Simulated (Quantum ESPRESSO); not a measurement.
# The band structure of BP

BP, hexagonal, space group P6₃mc (No. 186); a = 3.188 Å and c = 5.290 Å. The plot shows bands calculated in Quantum ESPRESSO with the LDA functional (a plane-wave cutoff of 925 eV). Dots are the computed points. Zero is the top of the valence band.

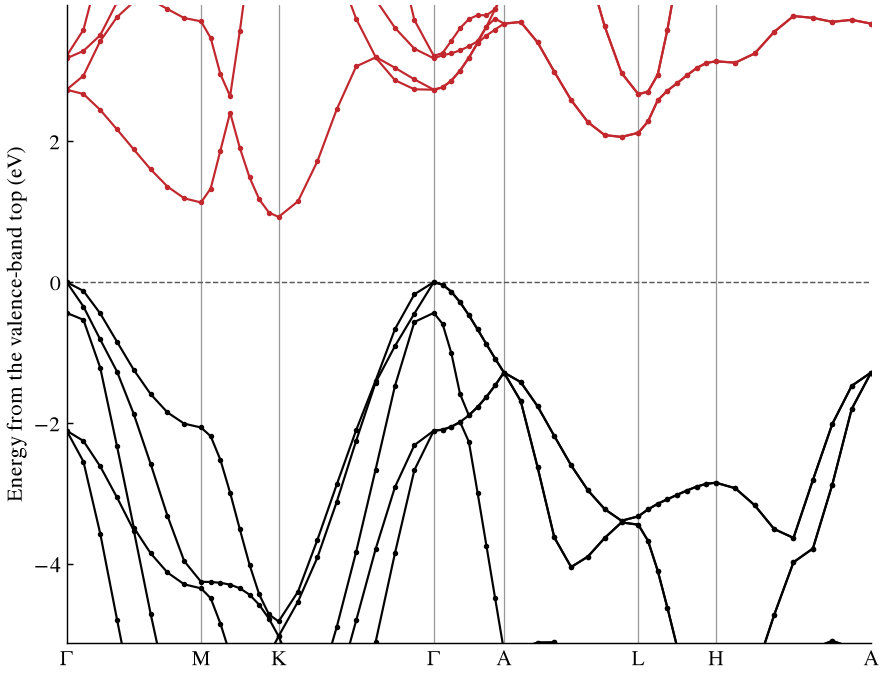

## Exercises

1. Where on the path is the highest filled state?
2. Where does the lowest empty state lie?
3. Is the gap on this path direct, and how large is it?

## Answers

1. At Γ.
2. At K.
3. Indirect, 0.93 eV; the smallest vertical gap is 2.73 eV.

Gaps from LDA tend to fall short of measured ones, often by a third or more. This is not the usual form of BP, which has the space group F4̄3m.

Wall times in the study that this comes from, which may hold more runs than are used here (Quantum ESPRESSO's pw.x, LDA, BP, 4 atoms, cutoff 68 Ry), all on 4 MPI ranks of Arm Neoverse V1, shared host:

| run | k-mesh | wall time |
| --- | --- | --- |
| SCF | 6×6×4 | 4.3 s |
| bands at fixed density | – | 4.9 s |

Each time is that of one step. Some steps read the files of earlier runs, which need not all be listed here.

[This study's Quantum ESPRESSO runs used version 7.5.]
